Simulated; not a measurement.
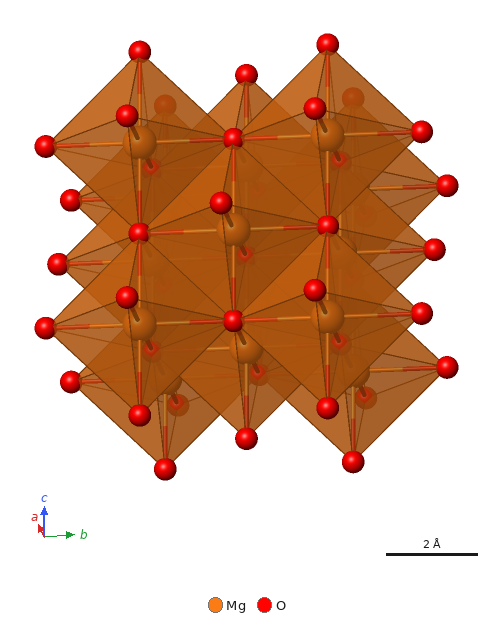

*The structure (polyhedral view of the cell 4 times as large as that of the calculation, set on its symmetry axes, seen at an oblique angle; polyhedra are completed across the faces of the cell). An atom can appear more than once, as a periodic image.*

MgO: single-point calculation

- system: MgO (Fm-3m, 2 atoms in the cell)
- method: DFT, PBE, dispersion d4, plane waves, PAW, no spin polarisation

The structure derives from an entry of the Crystallography Open Database.

What the program printed
```
Engine: dft, x86_64-unknown-linux-gnu
Pseudopotentials: kind: paw
Pseudopotential: Mg, paw, valence charge 10, recommended cutoff 420 eV (normal), Mg.paw
Pseudopotential: O, paw, valence charge 6, recommended cutoff 420 eV (normal), O.paw
Functional definition: PBE
  parameter kappa = 0.804
  parameter beta = 0.06672455060314922
  exchange = pbe_x(kappa = kappa, mu = beta*pi^2/3)
  correlation = pbe_c(beta = beta)
Crystal: 2 atoms, lattice volume = 18.624 Å³
Basis set: ecut = 420 eV, 339 PW (Γ), exchange–correlation on 40×40×40 points (8 copies of the dense FFT grid, shifted against one another)
Bands: 12, of which v1, the nominal top of the filled ones, is band 8 counted from 1 (7 counted from 0)
Symmetry: 48 space group operations
Space group: Fm-3m (ITA 225), of the structure as read, at distance tolerance 2.7e-5 Å
k-points: 47 of 1000
Non-local potential: Mg, projectors of the file, l = 0: 3, l = 1: 2, l = 2: 1
Non-local potential: O, projectors of the file, l = 0: 2, l = 1: 2, l = 2: 1
PAW form: soft (Blöchl's): semilocal exchange-correlation on the pseudo side does not see the compensation charge
PAW one-centre angular grid: Mg, 110 points (default); XC on 64 Gauss nodes
PAW one-centre angular grid: O, 110 points (default); XC on 64 Gauss nodes
Initial density: superposition of atomic densities (neutral atoms: chi_scale 0, normalization atom), corrected by the library's trained network
Initial wavefunctions: pseudopotential atomic-orbital guess
Functional: x = pbe(κ = 0.804, μ = 0.2195149727645171), c = pbe(β = 0.06672455060314922)
SCF iter   1: F=—  HF=-2494.460706 eV  |F-HF|=—  |Δ(HF+E_count)|=         —  Δρ=5.79e-4  dr2=7.94e-6  ethr=1.77e-3  ⟨swp⟩=6.0  Hψ=3337  notcnv=0
preconditioner: auto → none  [insulator: Δε(μ)=4.772 eV  Ē_g=18.576 eV  σ=0.020 eV  W_gap=1.00  n_scr=8 (ndim 8)  ℏωp=24.3 eV  f_vac=0.000  D(μ)=0.00/eV (n_scr^D=0)  ε∞_Penn≈2.7]
SCF iter   2: F=—  HF=-2494.461356 eV  |F-HF|=—  |Δ(HF+E_count)|=   6.50e-4  Δρ=4.07e-4  dr2=1.34e-5  ethr=4.96e-8  ⟨swp⟩=3.6  Hψ=1709  notcnv=0
SCF iter   3: F=—  HF=-2494.461375 eV  |F-HF|=—  |Δ(HF+E_count)|=   1.83e-5  Δρ=2.37e-4  dr2=3.85e-6  ethr=4.96e-8  ⟨swp⟩=2.2  Hψ=897  notcnv=0
SCF iter   4: F=—  HF=-2494.461393 eV  |F-HF|=—  |Δ(HF+E_count)|=   1.82e-5  Δρ=3.65e-5  dr2=1.02e-7  ethr=2.41e-8  ⟨swp⟩=2.0  Hψ=893  notcnv=0
iter 5 did not close the SCF: its close was put off for the readings that it lacked (scf_convergence_deferred on its scf_iter line)
SCF iter   5: F=-2494.461393 eV  HF=-2494.461393 eV  |F-HF|=1.23e-8  |Δ(HF+E_count)|=   1.37e-9  Δρ=1.04e-5  dr2=9.85e-9  ethr=6.37e-10  ⟨swp⟩=2.1  Hψ=908  notcnv=0
SCF iter   6: F=-2494.461393 eV  HF=-2494.461393 eV  |F-HF|=1.68e-9  |Δ(HF+E_count)|=   5.25e-9  Δρ=3.70e-6  dr2=1.35e-9  ethr=6.15e-11  ⟨swp⟩=1.6  Hψ=1809  notcnv=0
SCF 1 converged in 6 iterations: F = -2494.461393 eV  dr2 = 1.35e-9
  greatest PAW one-centre occupation: 1.000 electrons in one spin orbital (limit 2), on the Mg atom at site 0 (counted from 0), in its partial waves of l = 0
```

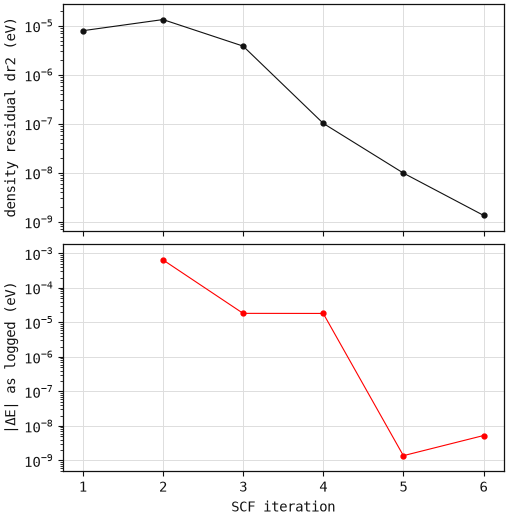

*Convergence of the self-consistent field: density residual dr2 and size of the energy change against the SCF iteration.*

The residual falls almost steadily, with no more than small rises.

```
SCF converged after 6 iterations
Free energy (F): -2494.461393 eV
Harris-Foulkes:  -2494.461393 eV  (|F-HF|=1.68e-9)
Internal energy: -2494.461393 eV  (E = F + TS)
E sigma→0 (E₀):  -2494.461393 eV
Fermi energy:    10.560034 eV
--- Per-component energies (eV) ---
  E_band       = -291.888583
  E_kinetic    = 255.941922
  E_local      = -1600.472060  (includes V_loc(G=0)·N_el)
  E_nonlocal   = 142.820745
  E_hartree    = 553.676277
  E_xc         = -105.320918
  E_vxc        = -134.973651  (∫ρ·V_xc dr)
  E_paw        = -450.080825  (= ΣΔE_a)
  E_vpaw       = -62.559547  (= ΣTr[D̂ρ^β])
  E_aug_tail   = 0.002521  (compensation charges beyond the density's cutoff)
  E_ewald      = -1290.696820
  E_disp       = -0.332235  (pairwise vdW)
  E_smearing   = -0.000000  (= −TS)
  E_closure    = 0.000000  (closes the sum)
  Σ components = -2494.461393   (vs F -2494.461393, Δ=0.00e0)
--- Forces (eV/Å), atoms counted from 1 ---
  atom   1  Mg    -0.00000000     0.00000000    -0.00000000
  atom   2  O      0.00000000    -0.00000000     0.00000000
  max |Σ_I F_I| component: 1.63e-29 eV/Å
--- Stress (GPa, compression-positive) ---
        2.024128       0.000000      -0.000000
        0.000000       2.024128       0.000000
        0.000000       0.000000       2.024128
  P = ⅓ Tr σ = 2.0241 GPa (20.241 kbar)
--- Band table (eV; the first three rows and the last of 47) ---
  k-point 0: bands = ["-64.1122", "-30.8328", "-30.8328", "-30.8328", "-9.0945", "8.1734", "8.1734", "8.1734", "12.9466", "24.0128", "24.0128", "24.0128"]
  k-point 1: bands = ["-64.1114", "-30.8413", "-30.8337", "-30.8337", "-8.9848", "7.5231", "8.1058", "8.1058", "13.5736", "22.7565", "24.2527", "24.2527"]
  k-point 2: bands = ["-64.1092", "-30.8633", "-30.8359", "-30.8359", "-8.6836", "6.2026", "7.9345", "7.9345", "14.7693", "21.2429", "24.7403", "24.7403"]
  k-point 46: bands = ["-64.1005", "-30.8913", "-30.8774", "-30.8638", "-7.4898", "4.8509", "5.6549", "6.4422", "19.2110", "20.0697", "20.3992", "24.1636"]
```

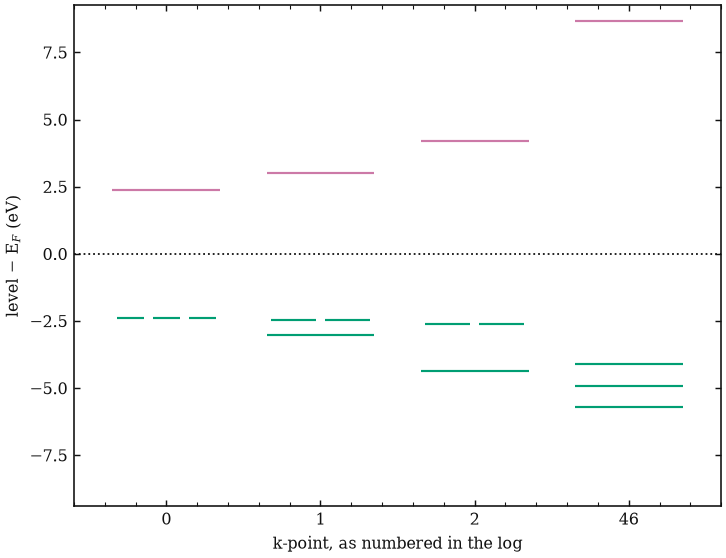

*Kohn–Sham levels near the Fermi level (dotted) at the few k-points that the log prints; levels within 0.02 eV of each other stand side by side.*

Among these points the highest filled and lowest empty levels are 4.77 eV apart, which is the gap on the mesh.

This output came from the following input.

Input file
```yaml
crystal:
  lattice:
    - [0.0, 2.1038606285, 2.1038606285]
    - [2.1038606285, 0.0, 2.1038606285]
    - [2.1038606285, 2.1038606285, 0.0]
  atoms:
    - { symbol: Mg, position: [0.0, 0.0, 0.0] }
    - { symbol: O, position: [0.5, 0.5, 0.5] }
basis:
  ecutwfc: 420
kpoints:
  mp_grid: { grid: [10, 10, 10] }
hamiltonian:
  xc: pbe
  dispersion: d4
scf:
  occupations: { method: gaussian, width: 0.02 }
output:
  forces: true
  eigenvalues: true
  stress: true
```

Launch command:
```bash
dft run input.yaml --threads 4 --pin off --max-ram 10240MiB --backend cpu --events-out ev --progress --plain --runs-dir out
```

Results in brief

| quantity | value |
| --- | --- |
| outcome | converged |
| space group (tolerance 0.01 Å) | Fm-3m (225) |
| electrons treated | 16 |
| free energy | −2494.4614 eV |
| Fermi energy | 10.560 eV |
| gap on the k-point mesh | 4.77 eV |
| pressure | 2.02 GPa |
| largest force (length of the vector) | under 0.001 eV/Å |
| hardware | 4 threads of Intel Xeon (Granite Rapids), 32 GiB of memory available, shared host |
| peak memory | 0.3 GiB |

Notes

Settings chosen away from the usual ones: hamiltonian.dispersion set to d4 (from d3bj).
